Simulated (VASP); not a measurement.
# AgI: band edges, masses and strain, part 2 of 7

Aim: the gap of AgI, the masses at its band edges and their response to strain. The start is a computed cell from the Materials Project.

VASP 6.6.1, plane waves and PAW; the level of theory is named at each step.

So far, least gap on mesh and path (eV): step 3 (bands on a dense mesh) 0.539.

### 4. Effective masses

Level of this step: LDA; plane waves and PAW (Ag, I) (VASP).

Masses follow from the curvature at each edge; two step lengths test the parabola and the numerical noise.

INCAR reads:

```
SYSTEM = AgI
PREC = Accurate
ENCUT = 400
EDIFF = 1E-08
NELM = 100
ISMEAR = 0
SIGMA = 0.02
LREAL = .FALSE.
ALGO = Normal
GGA = CA
NBANDS = 15
LASPH = .TRUE.
LORBIT = 11
LWAVE = .FALSE.
LCHARG = .FALSE.
KPAR = 4
```

POSCAR reads:

```
AgI
1.0
    0.0000000000      3.0845000000      3.0845000000
    3.0845000000      0.0000000000      3.0845000000
    3.0845000000      3.0845000000      0.0000000000
Ag I
1 1
Direct
    0.0000000000      0.0000000000      0.0000000000
    0.5000000000      0.5000000000      0.5000000000
```

KPOINTS reads:

```
Automatic mesh
0
Gamma
8 8 8
0 0 0
```

KPOINTS_OPT reads:

```
points round the band edges
26
Reciprocal
  0.5000000000   0.5000000000   0.5000000000 1
  0.5000000000   0.5000000000   0.0000000000 1
  0.5000000000   0.4960726926   0.4960726926 1
  0.5000000000   0.5039273074   0.5039273074 1
  0.4960726926   0.5000000000   0.4960726926 1
  0.5039273074   0.5000000000   0.5039273074 1
  0.4960726926   0.4960726926   0.5000000000 1
  0.5039273074   0.5039273074   0.5000000000 1
  0.5000000000   0.4852725973   0.4852725973 1
  0.5000000000   0.5147274027   0.5147274027 1
  0.4852725973   0.5000000000   0.4852725973 1
  0.5147274027   0.5000000000   0.5147274027 1
  0.4852725973   0.4852725973   0.5000000000 1
  0.5147274027   0.5147274027   0.5000000000 1
  0.5000000000   0.4960726926  -0.0039273074 1
  0.5000000000   0.5039273074   0.0039273074 1
  0.4960726926   0.5000000000  -0.0039273074 1
  0.5039273074   0.5000000000   0.0039273074 1
  0.4960726926   0.4960726926   0.0000000000 1
  0.5039273074   0.5039273074   0.0000000000 1
  0.5000000000   0.4852725973  -0.0147274027 1
  0.5000000000   0.5147274027   0.0147274027 1
  0.4852725973   0.5000000000  -0.0147274027 1
  0.5147274027   0.5000000000   0.0147274027 1
  0.4852725973   0.4852725973   0.0000000000 1
  0.5147274027   0.5147274027   0.0000000000 1
```

Potentials, in the order of the species: Ag and I (LDA family, release 64).

Started as:

```
> mpirun -np 4 vasp_std
```

The log of the run:

```text
[... set-up lines as in an earlier step ...]
 entering main loop
       N       E                     dE             d eps       ncg     rms          rms(c)
[... 10 cycles as in an earlier step ...]
DAV:  11    -0.591260391405E+01   -0.12981E-05   -0.32258E-06  1122   0.105E-02    0.654E-03
DAV:  12    -0.591260375588E+01    0.15817E-06   -0.37802E-07   989   0.445E-03    0.266E-03
DAV:  13    -0.591260376079E+01   -0.49006E-08   -0.40092E-08  1108   0.134E-03
   1 F= -.59126038E+01 E0= -.59126038E+01  d E =-.114226E-32
 Start KPOINTS_OPT (optional k-point list driver)
k-point batch [1-26\26]
       N       E                     dE             ncg
DAV:   1     0.237453072206E+04   -0.10101E+05      812
DAV:   2     0.320056531682E+03   -0.20545E+04      913
DAV:   3     0.256923528141E+03   -0.63133E+02      969
DAV:   4     0.256096761265E+03   -0.82677E+00     1142
DAV:   5     0.256088504547E+03   -0.82567E-02     1032
DAV:   6     0.256088202892E+03   -0.30165E-03     1141
DAV:   7     0.256088191700E+03   -0.11192E-04     1039
DAV:   8     0.256088191230E+03   -0.47039E-06      941
DAV:   9     0.256088191209E+03   -0.20782E-07      935
DAV:  10     0.256088191207E+03   -0.14537E-08      873
```

The job ended after 4 s (4 MPI ranks of Intel Xeon 6975P-C (Granite Rapids), shared host; peak memory 0.58 GiB).

OUTCAR, selected parts (step 4):

```text
The static configuration has the point symmetry O_h .

 Found     29 irreducible k-points:

   NELECT =      18.0000    total number of electrons

 E-fermi :   4.4831

 k-point     1 :       0.0000    0.0000    0.0000
  band No.  band energies     occupation
    ...
      5       1.2003      2.00000
      6       1.2003      2.00000
      7       3.0456      2.00000
      8       3.0456      2.00000
      9       3.0456      2.00000
     10       5.0698      0.00000
     11      12.4442      0.00000
     12      12.4442      0.00000
     13      12.4442      0.00000
     14      13.4724      0.00000
    ...

 k-point     2 :       0.1250    0.0000    0.0000
  band No.  band energies     occupation
    ...
      5       1.2253      2.00000
      6       1.2253      2.00000
      7       2.3240      2.00000
      8       3.2724      2.00000
      9       3.2724      2.00000
     10       5.9630      0.00000
     11      11.3094      0.00000
     12      12.0257      0.00000
     13      12.0257      0.00000
     14      13.1108      0.00000
    ...

  Total       -1.9516861     -1.9516861     -1.9516861     -0.0000000     -0.0000000      0.0000000
  in kB      -53.2765675    -53.2765675    -53.2765675     -0.0000000     -0.0000000      0.0000000
  external PRESSURE =     -53.2765675 kB  Pullay stress =       0.0000000 kB

 POSITION                                       TOTAL-FORCE (eV/Angst)
 -----------------------------------------------------------------------------------
      0.00000      0.00000      0.00000         0.000000      0.000000      0.000000
      3.08450      3.08450      3.08450         0.000000     -0.000000      0.000000
 -----------------------------------------------------------------------------------
    total drift:                                0.000000      0.000000      0.000000

  FREE ENERGIE OF THE ION-ELECTRON SYSTEM (eV)
  ---------------------------------------------------
  free  energy   TOTEN  =        -5.9126037608 eV

  energy  without entropy=       -5.9126037608  energy(sigma->0) =       -5.91260376

[... 9 parts as in an earlier step ...]

[... 5 further parts left out ...]
```

Numbers from this step:

* SCF cycles: 13
* bands: 15
* irreducible k-points: 29
* Fermi energy: 4.483 eV
* pressure: -5.328 GPa

Central differences; holes have negative curvature. Effective masses along the Cartesian axes:

```
edge  band from the gap  direction  step (Å⁻¹)  mass (electron masses)
 VBM                 -1          x       0.008                  -3.222
 VBM                 -2          x       0.008                 -0.2231
 VBM                 -1          y       0.008                  -3.222
 VBM                 -2          y       0.008                 -0.2231
 VBM                 -1          z       0.008                  -3.222
 VBM                 -2          z       0.008                 -0.2231
 VBM                 -1          x        0.03                  -3.233
 VBM                 -2          x        0.03                 -0.2241
 VBM                 -1          y        0.03                  -3.233
 VBM                 -2          y        0.03                 -0.2241
 VBM                 -1          z        0.03                  -3.233
 VBM                 -2          z        0.03                 -0.2241
 CBM                  1          x       0.008                  0.2202
 CBM                  1          y       0.008                  0.2202
 CBM                  1          z       0.008                  0.4224
 CBM                  1          x        0.03                  0.2206
 CBM                  1          y        0.03                  0.2206
 CBM                  1          z        0.03                   0.422
```

At -5.3 GPa the cell is away from the equilibrium volume of this level: left free, it would shrink.

### 5. Bands with spin-orbit coupling

This step: LDA, spin-orbit coupling; plane waves and PAW (Ag, I) (VASP 6.6.1).

Spin-orbit coupling can split and shift the band edges, more so for heavy elements, so the bands are solved again with spinors.

INCAR reads:

```
SYSTEM = AgI
PREC = Accurate
ENCUT = 400
EDIFF = 1E-06
NELM = 100
ISMEAR = 0
SIGMA = 0.02
LREAL = .FALSE.
ALGO = Normal
GGA = CA
LNONCOLLINEAR = .TRUE.
MAGMOM = 0 0 0 0 0 0
NBANDS = 30
GGA_COMPAT = .FALSE.
LASPH = .TRUE.
LSORBIT = .TRUE.
LMAXMIX = 4
LORBIT = 11
LWAVE = .FALSE.
LCHARG = .FALSE.
KPAR = 4
ISIF = 2
```

POSCAR is that of step 4.

KPOINTS is that of step 4.

KPOINTS_OPT reads:

```
Line mode
16
Line-mode
Reciprocal
  0.00000000   0.00000000   0.00000000 GAMMA
  0.50000000   0.00000000   0.50000000 X

  0.50000000   0.00000000   0.50000000 X
  0.50000000   0.25000000   0.75000000 W

  0.50000000   0.25000000   0.75000000 W
  0.37500000   0.37500000   0.75000000 K

  0.37500000   0.37500000   0.75000000 K
  0.00000000   0.00000000   0.00000000 GAMMA

  0.00000000   0.00000000   0.00000000 GAMMA
  0.50000000   0.50000000   0.50000000 L

  0.50000000   0.50000000   0.50000000 L
  0.62500000   0.25000000   0.62500000 U

  0.62500000   0.25000000   0.62500000 U
  0.50000000   0.25000000   0.75000000 W

  0.50000000   0.25000000   0.75000000 W
  0.50000000   0.50000000   0.50000000 L

  0.50000000   0.50000000   0.50000000 L
  0.37500000   0.37500000   0.75000000 K

  0.62500000   0.25000000   0.62500000 U
  0.50000000   0.00000000   0.50000000 X
```

Started as:

```
> mpirun -np 4 vasp_ncl
```

The log of the run:

```text
[... set-up lines as in an earlier step ...]
 entering main loop
       N       E                     dE             d eps       ncg     rms          rms(c)
DAV:   1     0.859155630371E+02    0.85916E+02   -0.67014E+03  1764   0.841E+02
DAV:   2    -0.213592347544E+01   -0.88051E+02   -0.83613E+02  1976   0.200E+02
DAV:   3    -0.611421535975E+01   -0.39783E+01   -0.39499E+01  2052   0.416E+01
DAV:   4    -0.617703684136E+01   -0.62821E-01   -0.62812E-01  2192   0.533E+00
DAV:   5    -0.617770123852E+01   -0.66440E-03   -0.66439E-03  2054   0.530E-01    0.624E+00
DAV:   6    -0.608109859114E+01    0.96603E-01   -0.25853E-01  1926   0.745E+00    0.426E+00
DAV:   7    -0.607931131729E+01    0.17873E-02   -0.42287E-02  1988   0.126E+00    0.238E+00
DAV:   8    -0.607774902673E+01    0.15623E-02   -0.21006E-03  1976   0.431E-01    0.869E-01
DAV:   9    -0.607752708905E+01    0.22194E-03   -0.22507E-04  2026   0.106E-01    0.983E-02
DAV:  10    -0.607751402326E+01    0.13066E-04   -0.61081E-05  2048   0.946E-02    0.305E-02
DAV:  11    -0.607751507145E+01   -0.10482E-05   -0.34466E-06  1926   0.168E-02    0.162E-02
DAV:  12    -0.607751598031E+01   -0.90886E-06   -0.18514E-06  1954   0.128E-02
   1 F= -.60775160E+01 E0= -.60775160E+01  d E =-.292477E-12  mag=     0.0000     0.0000     0.0000
 Start KPOINTS_OPT (optional k-point list driver)
k-point batch [1-29\160]
       N       E                     dE             ncg
DAV:   1     0.289341609874E+04   -0.75086E+04     1788
DAV:   2     0.340608701249E+03   -0.25528E+04     1950
DAV:   3     0.231990041630E+03   -0.10862E+03     2152
DAV:   4     0.230228185307E+03   -0.17619E+01     2256
DAV:   5     0.230213150915E+03   -0.15034E-01     2134
DAV:   6     0.230212693966E+03   -0.45695E-03     2298
DAV:   7     0.230212678143E+03   -0.15823E-04     1918
DAV:   8     0.230212677456E+03   -0.68698E-06     1550
[...]
k-point batch [146-160\160]
       N       E                     dE             ncg
DAV:   1     0.793155750654E+04   -0.62477E+04      900
DAV:   2     0.665363970634E+04   -0.12779E+04     1008
DAV:   3     0.660319591604E+04   -0.50444E+02     1100
DAV:   4     0.660237502747E+04   -0.82089E+00     1116
DAV:   5     0.660237031415E+04   -0.47133E-02     1128
DAV:   6     0.660237020670E+04   -0.10744E-03     1152
DAV:   7     0.660237020444E+04   -0.22642E-05      986
DAV:   8     0.660237020437E+04   -0.69295E-07      718
```

Wall time 34 s (4 MPI ranks); peak memory 1.1 GiB; 2.2 min of CPU time.

Parts of OUTCAR (step 5):

```text
   k-points           NKPTS =     29   k-points in BZ     NKDIM =     29   number of bands    NBANDS=     30

   NELECT =      18.0000    total number of electrons

 E-fermi :   4.6581

 k-point     1 :       0.0000    0.0000    0.0000
  band No.  band energies     occupation
    ...
     14       2.2816      1.00000
     15       3.4038      1.00000
     16       3.4038      1.00000
     17       3.4038      1.00000
     18       3.4038      1.00000
     19       5.0719      0.00000
     20       5.0719      0.00000
     21      12.4047      0.00000
     22      12.4047      0.00000
     23      12.4047      0.00000
    ...

  Total       -1.9240619     -1.9240619     -1.9240619      0.0000000      0.0000000      0.0000000
  in kB      -52.5224901    -52.5224901    -52.5224901      0.0000000      0.0000000      0.0000000
  external PRESSURE =     -52.5224901 kB  Pullay stress =       0.0000000 kB

 POSITION                                       TOTAL-FORCE (eV/Angst)
 -----------------------------------------------------------------------------------
      0.00000      0.00000      0.00000         0.000000      0.000000      0.000000
      3.08450      3.08450      3.08450         0.000000      0.000000     -0.000000
 -----------------------------------------------------------------------------------
    total drift:                               -0.000000      0.000000      0.000000

  FREE ENERGIE OF THE ION-ELECTRON SYSTEM (eV)
  ---------------------------------------------------
  free  energy   TOTEN  =        -6.0775159803 eV

  energy  without entropy=       -6.0775159803  energy(sigma->0) =       -6.07751598

 Spin-Orbit-Coupling matrix elements
 Ion:    1  E_soc:     -0.0429047
 Ion:    2  E_soc:     -0.2895132

 magnetization (x)
# of ion       s       p       d       tot
------------------------------------------
    1        0.000   0.000   0.000   0.000
    2        0.000   0.000   0.000   0.000
--------------------------------------------------
tot          0.000   0.000   0.000   0.000

 magnetization (y)
# of ion       s       p       d       tot
------------------------------------------
    1        0.000   0.000  -0.000  -0.000
    2        0.000   0.000   0.000   0.000
--------------------------------------------------
tot          0.000   0.000  -0.000   0.000

 magnetization (z)
# of ion       s       p       d       tot
------------------------------------------
    1       -0.000  -0.000   0.000  -0.000
    2       -0.000  -0.000   0.000  -0.000
--------------------------------------------------
tot         -0.000  -0.000   0.000  -0.000

[... 7 parts as in an earlier step ...]

[... 9 further parts left out ...]
```

This step gave:

```yaml
scf_cycles: 12
bands: 30
free_energy_toten: -6.078 eV
fermi_energy: 4.658 eV
pressure: -5.252 GPa
least_gap_on_mesh_and_path: 0.2885 eV
least_direct_gap_on_mesh_and_path: 1.668 eV
conduction_bottom_at_k: 0.5, 0, 0.5
```

The spin moment in the PAW sphere vanishes on all atoms.

On-site spin-orbit energy by atom:

```
atom  on-site spin-orbit energy (eV)
 Ag1                          -0.043
  I2                          -0.290
```

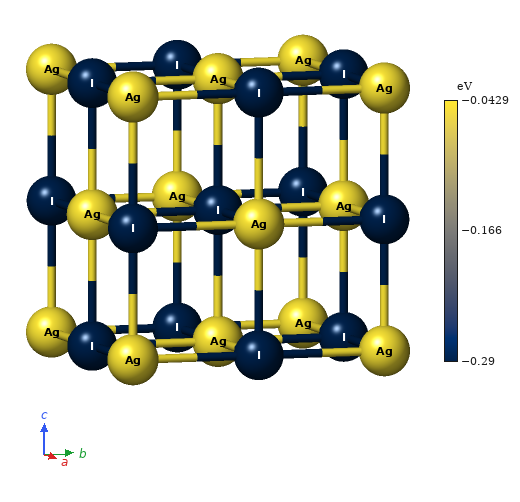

Atoms coloured by on-site spin-orbit energy. Some periodic images of atoms are drawn too.

Electronic bands along the path, in eV, zero at the valence-band top; v1 is the highest filled band, c1 the lowest empty one:

```
    point     v4     v3     v2     v1    c1    c2    c3    c4
        Γ  -1.17  -1.17  -1.17  -1.17  0.50  0.50  7.83  7.83
        X  -2.76  -2.76  -2.29  -2.29  0.29  0.29  5.31  5.31
        W  -2.55  -2.55  -2.15  -2.15  2.68  2.68  5.54  5.54
        K  -2.55  -2.55  -1.48  -1.48  1.71  1.71  5.68  5.68
        Γ  -1.17  -1.17  -1.17  -1.17  0.50  0.50  7.83  7.83
        L  -0.50  -0.50   0.00   0.00  2.99  2.99  4.93  4.93
        U  -2.55  -2.55  -1.48  -1.48  1.71  1.71  5.68  5.68
        W  -2.55  -2.55  -2.15  -2.15  2.68  2.68  5.54  5.54
        L  -0.50  -0.50   0.00   0.00  2.99  2.99  4.93  4.93
        K  -2.55  -2.55  -1.48  -1.48  1.71  1.71  5.68  5.68
jump to U  -2.55  -2.55  -1.48  -1.48  1.71  1.71  5.68  5.68
        X  -2.76  -2.76  -2.29  -2.29  0.29  0.29  5.31  5.31
```

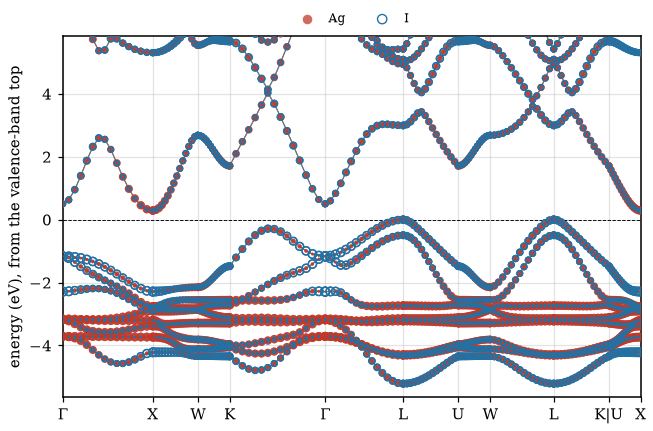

Electronic bands along the path; dots are coloured as in the legend, and their area grows with the weight.

(Continued in part 3 of 7.)

[Lines on the potential files, build, host, timing and source positions are cut from VASP's logs without a mark.]

[Logs are printed without paths, hosts, clocks, repeated set-up lines and the standing remarks that a program may print on its own settings, such as how far it seeks lower states.]

[Hosts, paths, dates, database ids (printed as entryN), source tags and the programs' standing remarks are cut or masked in the printed files.]

[In band tables of VASP the shares of atoms and orbitals are scaled to a sum of 1 inside the atoms' spheres.]
